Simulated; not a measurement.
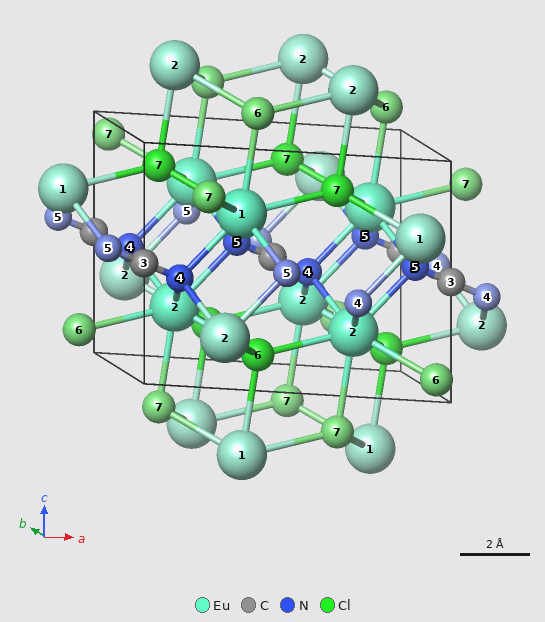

**Figure 1.** The structure (ball-and-stick view of the cell 2 times as large as that of the calculation, set on its symmetry axes, seen slightly off an axis; neighbours outside the cell are drawn fainter; atoms are numbered from 1 in the order of the input). An atom can appear more than once, as a periodic image.

## Single-point calculation of Eu2CN2Cl2

- system: Eu2CN2Cl2 (7 atoms in the cell)
- method: DFT PBEsol, scalar-relativistic, plane waves, PAW, spin-polarised

The structure derives from an entry of the Crystallography Open Database. Figures and captions count atoms from 1; the log counts them from 0 in places.

**The program's output**
```
Eu: projections on atomic orbitals take those of the free atom [Kr 4d10] 4f7 5s2 5p6 5d0 6s2, of charge +0.00 (hamiltonian.pseudopotentials.projection_atoms); the dataset's partial waves leave at most 1.0e-3 of an orbital's norm unspanned inside its sphere
Engine: dft, x86_64-unknown-linux-gnu
Pseudopotentials: kind: paw
Pseudopotential: Eu, paw, valence charge 17, recommended cutoff 420 eV (normal), Eu.paw
Pseudopotential: C, paw, valence charge 4, recommended cutoff 420 eV (normal), C.paw
Pseudopotential: N, paw, valence charge 5, recommended cutoff 420 eV (normal), N.paw
Pseudopotential: Cl, paw, valence charge 7, recommended cutoff 420 eV (normal), Cl.paw
Functional definition: PBEsol
  exchange = pbesol_x
  correlation = pbesol_c
Crystal: 7 atoms, lattice volume = 146.970 Å³
Basis set: ecut = 420 eV, 2863 PW (Γ), exchange–correlation on 72×72×100 points (8 copies of the dense FFT grid, shifted against one another)
Bands: 46, of which v1, the nominal top of the filled ones, is band 31 counted from 1 (30 counted from 0)
Symmetry: 4 space group operations
Space group: C2/m (ITA 12), of the structure as read, at distance tolerance 5.3e-5 Å
Magnetic group: BNS 12.58 (UNI 65), of the structure as read, at distance tolerance 5.3e-5 Å
k-points: 47 of 144
Non-local potential: Eu, projectors of the file, l = 0: 3, l = 1: 2, l = 2: 2, l = 3: 3
Non-local potential: C, projectors of the file, l = 0: 2, l = 1: 2, l = 2: 1
Non-local potential: N, projectors of the file, l = 0: 2, l = 1: 2, l = 2: 1
Non-local potential: Cl, projectors of the file, l = 0: 2, l = 1: 2, l = 2: 2
PAW form: soft (Blöchl's): semilocal exchange-correlation on the pseudo side does not see the compensation charge
PAW frozen core: Eu, regenerated for the run's functional, and the local potential with it (the file was generated under x = pbe(κ = 0.804, μ = 0.2195149727645171), c = pbe(β = 0.06672455060314922))
PAW frozen core: C, regenerated for the run's functional, and the local potential with it (the file was generated under x = pbe(κ = 0.804, μ = 0.2195149727645171), c = pbe(β = 0.06672455060314922))
PAW frozen core: N, regenerated for the run's functional, and the local potential with it (the file was generated under x = pbe(κ = 0.804, μ = 0.2195149727645171), c = pbe(β = 0.06672455060314922))
PAW frozen core: Cl, regenerated for the run's functional, and the local potential with it (the file was generated under x = pbe(κ = 0.804, μ = 0.2195149727645171), c = pbe(β = 0.06672455060314922))
PAW one-centre angular grid: Eu, 590 points (default); XC on 64 Gauss nodes
PAW one-centre angular grid: C, 110 points (default); XC on 64 Gauss nodes
PAW one-centre angular grid: N, 110 points (default); XC on 64 Gauss nodes
PAW one-centre angular grid: Cl, 110 points (default); XC on 64 Gauss nodes
Initial density: superposition of atomic densities (chi_scale 0.1, normalization cell, long waves kept (reshape's long-wave potential 0.15 eV rms))
Starting moments: Σ|m| = 14 μB on 2 of 7 sites
Initial wavefunctions: pseudopotential atomic-orbital guess
Functional: x = pbesol(κ = 0.804, μ = 0.12345679012345678), c = pbesol(β = 0.046)
SCF iter   1: F=—  HF=-20464.557022 eV  |F-HF|=—  |Δ(HF+E_count)|=         —  Δρ=2.40e-1 (↑2.40e-1 ↓1.85e-1)  dr2=1.57e1  dr2_m=5.88e1  M=14.000 μB ∫|m|=14.403 μB  β_m=1.00  ethr=3.10e-3  ⟨swp⟩=6.3  Hψ=17752  notcnv=0
preconditioner: auto → Resta (q_TF=auto, 2.363 Å⁻¹)  ε∞=4.9  [insulator: Δε(μ)=1.910 eV  Ē_g=11.845 eV  σ=0.100 eV  W_gap=1.00  n_scr=30 (ndim 8)  ℏωp=23.3 eV  f_vac=0.014  D(μ)=0.00/eV (n_scr^D=0)  ε∞_Penn≈4.9]
spin=Collinear: Resta preconditioning applied to the charge; magnetization (m = ρ↑ − ρ↓) channel mixes plain (no charge-response kernel on spin).
SCF iter   2: F=—  HF=-20448.582786 eV  |F-HF|=—  |Δ(HF+E_count)|=    1.60e1  Δρ=4.31e-2 (↑4.31e-2 ↓2.71e-2)  dr2=4.98e0  dr2_m=9.31e-1  M=14.000 μB ∫|m|=14.230 μB  β_m=1.00  ethr=3.10e-3  ⟨swp⟩=3.5  Hψ=11824  notcnv=0  defer=319
SCF iter   3: F=—  HF=-20452.286122 eV  |F-HF|=—  |Δ(HF+E_count)|=    3.70e0  Δρ=1.20e-2 (↑1.20e-2 ↓1.04e-2)  dr2=7.34e-1  dr2_m=1.32e-2  M=14.000 μB ∫|m|=14.206 μB  β_m=1.00  ethr=3.10e-3  ⟨swp⟩=4.0  Hψ=10938  notcnv=0  defer=312
SCF iter   4: F=—  HF=-20458.431726 eV  |F-HF|=—  |Δ(HF+E_count)|=    6.15e0  Δρ=7.23e-3 (↑6.60e-3 ↓7.23e-3)  dr2=2.46e-1  dr2_m=8.65e-3  M=14.000 μB ∫|m|=14.203 μB  β_m=1.00  ethr=1.18e-3  ⟨swp⟩=3.3  Hψ=9822  notcnv=0  defer=314
SCF iter   5: F=—  HF=-20462.318092 eV  |F-HF|=—  |Δ(HF+E_count)|=    3.89e0  Δρ=8.23e-3 (↑8.23e-3 ↓3.22e-3)  dr2=5.82e-2  dr2_m=3.47e-2  M=14.000 μB ∫|m|=14.179 μB  β_m=0.30  ethr=3.97e-4  ⟨swp⟩=4.6  Hψ=11797  notcnv=0  defer=334
SCF iter   6: F=—  HF=-20463.570959 eV  |F-HF|=—  |Δ(HF+E_count)|=    1.25e0  Δρ=3.64e-3 (↑1.85e-3 ↓3.64e-3)  dr2=2.78e-2  dr2_m=6.89e-3  M=14.000 μB ∫|m|=14.188 μB  β_m=1.00  ethr=9.39e-5  ⟨swp⟩=2.8  Hψ=8070  notcnv=0  defer=327
SCF iter   7: F=—  HF=-20464.282584 eV  |F-HF|=—  |Δ(HF+E_count)|=   7.12e-1  Δρ=3.12e-3 (↑3.12e-3 ↓1.29e-3)  dr2=8.56e-3  dr2_m=4.76e-3  M=14.000 μB ∫|m|=14.180 μB  β_m=0.30  ethr=4.49e-5  ⟨swp⟩=3.7  Hψ=9429  notcnv=0  defer=329
SCF iter   8: F=—  HF=-20464.571496 eV  |F-HF|=—  |Δ(HF+E_count)|=   2.89e-1  Δρ=1.34e-3 (↑6.89e-4 ↓1.34e-3)  dr2=2.88e-3  dr2_m=8.32e-4  M=14.000 μB ∫|m|=14.182 μB  β_m=1.00  ethr=1.38e-5  ⟨swp⟩=2.1  Hψ=8683  notcnv=0  defer=326
SCF iter   9: F=—  HF=-20464.709867 eV  |F-HF|=—  |Δ(HF+E_count)|=   1.38e-1  Δρ=4.93e-4 (↑3.98e-4 ↓4.93e-4)  dr2=2.17e-4  dr2_m=2.17e-4  M=14.000 μB ∫|m|=14.181 μB  β_m=0.30  ethr=4.64e-6  ⟨swp⟩=2.8  Hψ=8314  notcnv=0  defer=327
SCF iter  10: F=—  HF=-20464.766795 eV  |F-HF|=—  |Δ(HF+E_count)|=   5.69e-2  Δρ=6.32e-4 (↑6.32e-4 ↓4.86e-4)  dr2=7.82e-5  dr2_m=4.08e-4  M=14.000 μB ∫|m|=14.180 μB  β_m=0.30  ethr=3.50e-7  ⟨swp⟩=2.2  Hψ=7887  notcnv=0  defer=326
Mixer restart at iter 10: flushing history
spin-set hold released at iteration 10 (site moments contracting): the magnetisation degrees of freedom join the quasi-Newton model from the next iteration; the mixer history was flushed
SCF iter  11: F=—  HF=-20464.794959 eV  |F-HF|=—  |Δ(HF+E_count)|=   2.82e-2  Δρ=5.01e-4 (↑3.44e-4 ↓5.01e-4)  dr2=8.24e-5  dr2_m=2.25e-4  M=14.000 μB ∫|m|=14.181 μB  β_m=0.65  ethr=1.26e-7  ⟨swp⟩=2.0  Hψ=7174  notcnv=0  defer=326
SCF iter  12: F=—  HF=-20464.824584 eV  |F-HF|=—  |Δ(HF+E_count)|=   2.96e-2  Δρ=1.58e-3 (↑1.58e-3 ↓1.24e-4)  dr2=2.62e-3  dr2_m=9.66e-4  M=14.000 μB ∫|m|=14.178 μB  β_m=0.48  ethr=1.26e-7  ⟨swp⟩=3.6  Hψ=11651  notcnv=0  defer=327
SCF iter  13: F=—  HF=-20464.823654 eV  |F-HF|=—  |Δ(HF+E_count)|=   9.30e-4  Δρ=3.09e-4 (↑3.09e-4 ↓1.84e-4)  dr2=2.33e-5  dr2_m=8.11e-5  M=14.000 μB ∫|m|=14.180 μB  β_m=0.74  ethr=1.26e-7  ⟨swp⟩=2.7  Hψ=8722  notcnv=0  defer=330
SCF iter  14: F=—  HF=-20464.823708 eV  |F-HF|=—  |Δ(HF+E_count)|=   5.37e-5  Δρ=1.30e-4 (↑1.30e-4 ↓5.04e-5)  dr2=9.28e-6  dr2_m=1.06e-5  M=14.000 μB ∫|m|=14.181 μB  β_m=0.87  ethr=3.76e-8  ⟨swp⟩=2.0  Hψ=6243  notcnv=0  defer=332
SCF iter  15: F=—  HF=-20464.823712 eV  |F-HF|=—  |Δ(HF+E_count)|=   3.99e-6  Δρ=5.53e-6 (↑5.53e-6 ↓4.48e-6)  dr2=3.99e-7  dr2_m=3.83e-9  M=14.000 μB ∫|m|=14.181 μB  β_m=0.93  ethr=1.50e-8  ⟨swp⟩=2.0  Hψ=5898  notcnv=0  defer=332
SCF iter  16: F=—  HF=-20464.823713 eV  |F-HF|=—  |Δ(HF+E_count)|=   8.95e-7  Δρ=3.76e-6 (↑3.76e-6 ↓2.64e-6)  dr2=1.12e-7  dr2_m=1.16e-9  M=14.000 μB ∫|m|=14.181 μB  β_m=0.94  ethr=6.44e-10  ⟨swp⟩=2.1  Hψ=6235  notcnv=0  defer=332
SCF iter  17: F=-20464.823713 eV  HF=-20464.823713 eV  |F-HF|=1.79e-8  |Δ(HF+E_count)|=   1.05e-7  Δρ=2.31e-6 (↑1.95e-6 ↓2.31e-6)  dr2=2.65e-8  dr2_m=1.13e-10  M=14.000 μB ∫|m|=14.181 μB  ethr=1.61e-10  ⟨swp⟩=15.7  Hψ=26080  notcnv=0
SCF 1 converged in 17 iterations: F = -20464.823713 eV  dr2 = 2.65e-8
  greatest PAW one-centre occupation: 1.000 electrons in one spin orbital (limit 2), on the Eu atom at site 1 (counted from 0), in its partial waves of l = 0
```

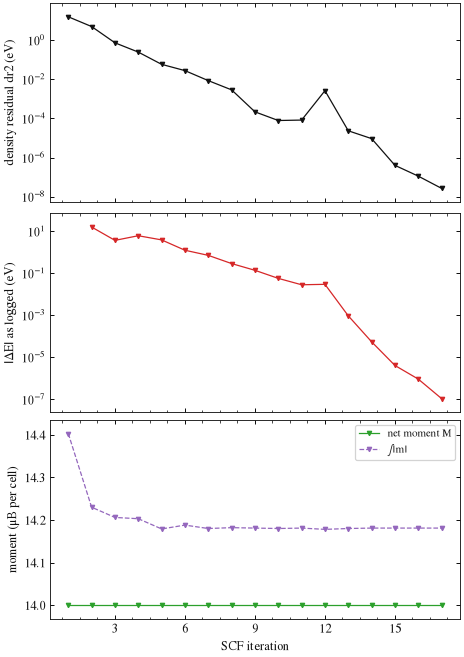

**Figure 2.** Convergence of the self-consistent field: density residual dr2, size of the energy change and magnetic moment against the SCF iteration. The residual comes down, with one marked jump up, by a factor of about 30, at step 12. The net moment stays at 14.0 μB per cell.

```
SCF converged after 17 iterations
Magnetization: 14.0000 μB (38.0000 up, 24.0000 down)
Absolute magnetization: 14.1810 μB (∫|ρ↑−ρ↓|, with the PAW one-centre terms)
Spin contamination: 0.0135 ħ² per cell (⟨S²⟩ above its minimum at these occupations)
Per-site moments (μB) at R_I (Å): [(6.737164609503118, 1.0743215468527023), (6.737164609503117, 1.074321546852702), (0.006111828778652477, 0.5094405314767794), (-0.01572965074126168, 0.5094405314767798), (-0.015729650741261706, 0.5094405314767794), (-0.010501916498702303, 1.2393559796373508), (-0.010501916498703091, 1.2393559796373508)]
Free energy (F): -20464.823713 eV
Harris-Foulkes:  -20464.823713 eV  (|F-HF|=1.79e-8)
Internal energy: -20464.823713 eV  (E = F + TS)
E sigma→0 (E₀):  -20464.823713 eV
Entropy (-TS):   -0.000000 eV (-0.000 meV/atom)
Fermi energy:    9.244354 eV
--- Per-component energies (eV) ---
  E_band       = -128.345153
  E_kinetic    = 1369.828432
  E_local      = -5682.096607  (includes V_loc(G=0)·N_el)
  E_nonlocal   = 1143.606076
  E_hartree    = 2196.018851
  E_xc         = -726.659813
  E_vxc        = -853.548744  (∫ρ·V_xc dr)
  E_paw        = -14206.311285  (= ΣΔE_a)
  E_vpaw       = -498.170402  (= ΣTr[D̂ρ^β])
  E_aug_tail   = 0.000381  (compensation charges beyond the density's cutoff)
  E_ewald      = -4560.617570
  E_core_change = 1.407825  (= ΣΔE_core)
  E_smearing   = -0.000000  (= −TS)
  E_closure    = -0.000000  (closes the sum)
  Σ components = -20464.823713   (vs F -20464.823713, Δ=0.00e0)
--- Forces (eV/Å), atoms counted from 1 ---
  atom   1  Eu    -0.04050207     0.00000000    -0.20876738
  atom   2  Eu     0.04050207     0.00000000     0.20876738
  atom   3  C      0.00000000     0.00000000     0.00000000
  atom   4  N      0.39041273     0.00000000    -0.12450662
  atom   5  N     -0.39041273     0.00000000     0.12450662
  atom   6  Cl    -0.02594063     0.00000000    -0.01854655
  atom   7  Cl     0.02594063     0.00000000     0.01854655
  max |Σ_I F_I| component: 1.39e-17 eV/Å
--- Stress (GPa, compression-positive) ---
       -2.030328       0.000000      -0.419052
        0.000000      -3.186389       0.000000
       -0.419051       0.000000      -3.029182
  P = ⅓ Tr σ = -2.7486 GPa (-27.486 kbar)
--- Band table (eV; the first three rows and the last of 94) ---
  k-point 0 ↑: bands = ["-32.6896", "-32.6793", "-12.1060", "-11.7038", "-11.5956", "-11.5266", "-11.4825", "-11.4756", "-10.9686", "-9.2103", "-8.2563", "-8.0767", "0.4570", "1.3448", "1.6414", "1.9956", "2.7984", "2.8861", "3.4030", "3.7778", "3.8429", "3.9905", "4.9633", "4.9939", "8.6680", "8.6858", "8.6983", "8.7008", "8.7096", "8.7236", "8.7374", "8.7467", "8.7642", "8.7722", "8.7761", "8.7868", "8.7888", "8.8029", "9.5494", "10.1201", "10.4884", "11.2776", "11.4311", "11.5635", "11.8288", "12.2500"]
  k-point 1 ↑: bands = ["-32.6890", "-32.6799", "-12.0882", "-11.7159", "-11.5907", "-11.5298", "-11.5242", "-11.4781", "-10.9266", "-9.2126", "-8.2643", "-8.0687", "0.4359", "1.3495", "1.6287", "1.9429", "2.8977", "2.9850", "3.4797", "3.7301", "3.7927", "3.8025", "4.9455", "5.0187", "8.6492", "8.6941", "8.6972", "8.7026", "8.7230", "8.7347", "8.7433", "8.7485", "8.7655", "8.7715", "8.7795", "8.7848", "8.7890", "8.7957", "9.8171", "10.0186", "10.6261", "11.3693", "11.7010", "11.7095", "11.8737", "12.1133"]
  k-point 2 ↑: bands = ["-32.6884", "-32.6805", "-12.0676", "-11.7321", "-11.5858", "-11.5704", "-11.5214", "-11.4809", "-10.8898", "-9.2149", "-8.2715", "-8.0614", "0.4183", "1.3451", "1.6163", "1.8983", "3.0530", "3.1055", "3.5379", "3.6092", "3.6888", "3.6904", "4.9263", "5.0369", "8.6337", "8.6989", "8.7034", "8.7100", "8.7183", "8.7429", "8.7481", "8.7588", "8.7625", "8.7793", "8.7803", "8.7845", "8.7861", "8.7876", "9.7837", "10.4866", "10.6649", "11.3304", "11.5116", "11.9146", "12.0461", "12.3054"]
  k-point 46 ↓: bands = ["-29.5943", "-29.5825", "-11.5091", "-10.1218", "-9.6586", "-9.5856", "-9.2316", "-9.1726", "-9.1661", "-8.6492", "-7.7183", "-7.6983", "0.8968", "1.3248", "1.5706", "1.6879", "2.7619", "3.0407", "3.4420", "3.6343", "4.0271", "4.0319", "5.4879", "5.4986", "10.5648", "10.8677", "10.9193", "11.0042", "11.7311", "12.3590", "12.4670", "12.5328", "12.6604", "12.8025", "13.1777", "13.2322", "13.2795", "13.3208", "13.3244", "13.4012", "13.4019", "13.4244", "13.4751", "13.4756", "13.4766", "13.5875"]
--- Löwdin populations: 7 sites ---
  site symbol       q [e]    m [muB]
     0     Eu     16.4214     7.0222
     1     Eu     16.4214     7.0222
     2      C      3.7000     0.0249
     3      N      5.4211    -0.0270
     4      N      5.4211    -0.0270
     5     Cl      7.2165    -0.0174
     6     Cl      7.2165    -0.0174
  spilling = 0.002933 (of n_electrons = 62.000000)
--- Occupation matrices: 2 shells (Löwdin-built; ε = 2.00e-2, provisional) ---
  Eu0 f_4F: site group Cs (m)
  Eu0 f_4F up     Tr n = 6.9437  λ = 0.984 0.991 0.992 0.993 0.993 0.995 0.995  [7× z3 0.14 A'(0.57)]
  Eu0 f_4F dn     Tr n = 0.0323  λ = 0.002 0.003 0.003 0.004 0.005 0.006 0.009  [7× z3 0.14 A'(0.57)]
  Eu1 f_4F: site group Cs (m)
  Eu1 f_4F up     Tr n = 6.9437  λ = 0.984 0.991 0.992 0.993 0.993 0.995 0.995  [7× z3 0.14 A'(0.57)]
  Eu1 f_4F dn     Tr n = 0.0323  λ = 0.002 0.003 0.003 0.004 0.005 0.006 0.009  [7× z3 0.14 A'(0.57)]
  Tr n, λ and their labels are of the run-group-symmetrised matrices; stabiliser: 4 of 8 elements of G0×{1,Θ} (closed), max defect 9.8e-16 at τ = 4.2e-3
```

**File populations.tsv**
```
# site	symbol	l	j	q_up	q_dn
# orbitals = lowdin
# n_electrons = 62.000000
# spilling = 0.002933
# projection_atom_Eu: [Kr 4d10] 4f7 5s2 5p6 5d0 6s2
0	Eu	0_5S	-	0.983156	0.985058
0	Eu	0_6S	-	0.172664	0.154514
0	Eu	1_5P	-	2.991388	2.986989
0	Eu	2_5D	-	0.630903	0.540757
0	Eu	3_4F	-	6.943692	0.032318
1	Eu	0_5S	-	0.983156	0.985058
1	Eu	0_6S	-	0.172664	0.154514
1	Eu	1_5P	-	2.991388	2.986989
1	Eu	2_5D	-	0.630903	0.540757
1	Eu	3_4F	-	6.943692	0.032318
2	C	0_2S	-	0.434210	0.431613
2	C	1_2P	-	1.428266	1.405937
3	N	0_2S	-	0.672864	0.679496
3	N	1_2P	-	2.024198	2.044552
4	N	0_2S	-	0.672864	0.679496
4	N	1_2P	-	2.024198	2.044552
5	Cl	0_3S	-	0.900344	0.900000
5	Cl	1_3P	-	2.699196	2.716962
6	Cl	0_3S	-	0.900344	0.900000
6	Cl	1_3P	-	2.699196	2.716962
```

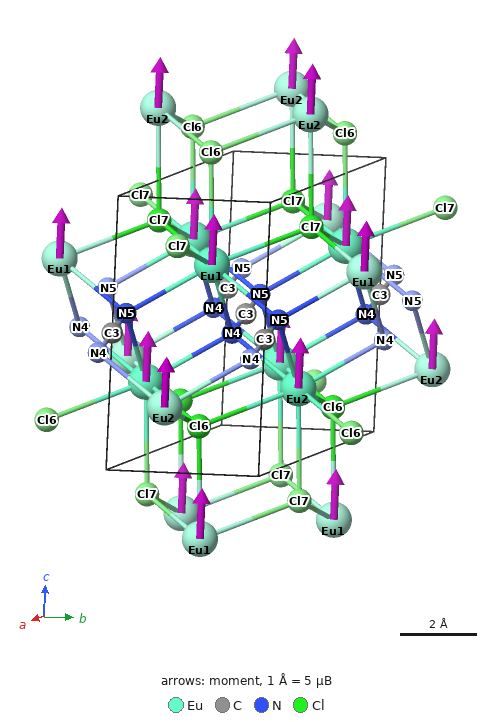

**Figure 3.** Magnetic moments of the sites as pink arrows (ball-and-stick view of the cell 2 times as large as that of the calculation, set on its symmetry axes, seen slightly off an axis; neighbours outside the cell are drawn fainter; atoms are numbered from 1 in the order of the input); small moments hardly show. The run is collinear, so the axis drawn is arbitrary. Site moments: Eu1, Eu2 (6.74 μB). They are counted near the atoms and needn't add up to the moment of the cell.

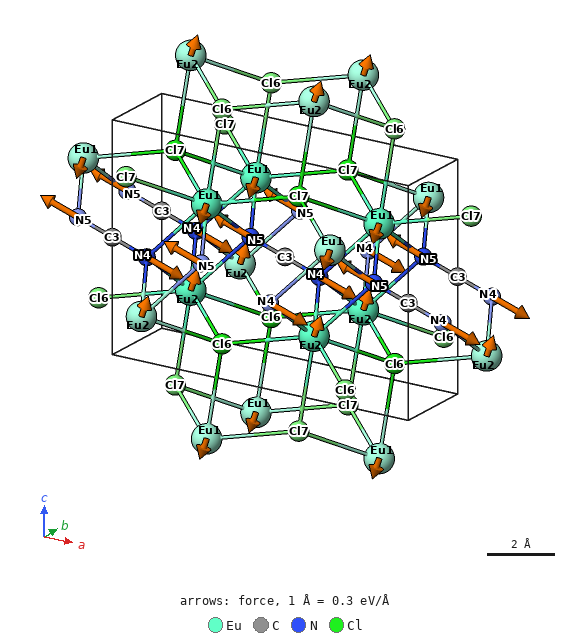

**Figure 4.** Forces on the atoms as orange arrows (ball-and-stick view of the cell 2 times as large as that of the calculation, set on its symmetry axes, seen slightly off an axis; neighbours outside the cell are drawn fainter; atoms are numbered from 1 in the order of the input). The largest act on N4, N5 (0.41 eV/Å); Eu1, Eu2 (0.21 eV/Å). The geometry is not a stationary point of this energy.

The run was set up as follows.

**Input file**
```yaml
crystal:
  lattice:
    - [4.82597991, -2.12197634, 0.0]
    - [4.82597991, 2.12197634, 0.0]
    - [-1.0087502, 0.0, 7.17584082]
  atoms:
    - { symbol: Eu, position: [0.31846, 0.31846, 0.73039], spin: 7.0 }
    - { symbol: Eu, position: [0.68154, 0.68154, 0.26961], spin: 7.0 }
    - { symbol: C, position: [0.0, 0.0, 0.5] }
    - { symbol: "N", position: [0.1163, 0.1163, 0.4473] }
    - { symbol: "N", position: [0.8837, 0.8837, 0.5527] }
    - { symbol: Cl, position: [0.3705, 0.3705, 0.1496] }
    - { symbol: Cl, position: [0.6295, 0.6295, 0.8504] }
basis:
  ecutwfc: 420
kpoints:
  mp_grid: { grid: [6, 6, 4] }
hamiltonian:
  xc: pbesol
scf:
  occupations: { method: gaussian, width: 0.1 }
  lower_state_search: "off"
output:
  forces: true
  stress: true
  eigenvalues: true
  populations: true
  hubbard: { sites: [{ species: Eu, l: f }] }
magnetization:
  spin_polarized: true
```

Launched with:
```bash
dft run input.yaml --threads 8 --pin off --max-ram 14336MiB --backend cpu --events-out ev --progress --plain --runs-dir out
```

**Results in brief**

```json
{"quantity": "outcome", "value": "converged"}
{"quantity": "space group (tolerance 0.01 Å)", "value": "C2/m (12)"}
{"quantity": "electrons treated", "value": "62"}
{"quantity": "free energy", "value": "−20464.8237 eV"}
{"quantity": "Fermi energy", "value": "9.244 eV"}
{"quantity": "gap on the k-point mesh", "value": "0.63 eV"}
{"quantity": "net moment of the cell", "value": "14.00 μB"}
{"quantity": "integrated absolute moment", "value": "14.18 μB"}
{"quantity": "pressure", "value": "−2.75 GPa"}
{"quantity": "largest force (length of the vector)", "value": "0.410 eV/Å"}
{"quantity": "hardware", "value": "8 threads of Intel Xeon (Granite Rapids), 32 GiB of memory available, shared host"}
{"quantity": "wall time", "value": "5.5 s (CPU time 39 s)"}
{"quantity": "peak memory", "value": "0.99 GiB"}
```

**Notes**

The electronic state found may not be the lowest one. Semilocal DFT without U tends to delocalise the f electrons of such compounds and to underestimate the gap.
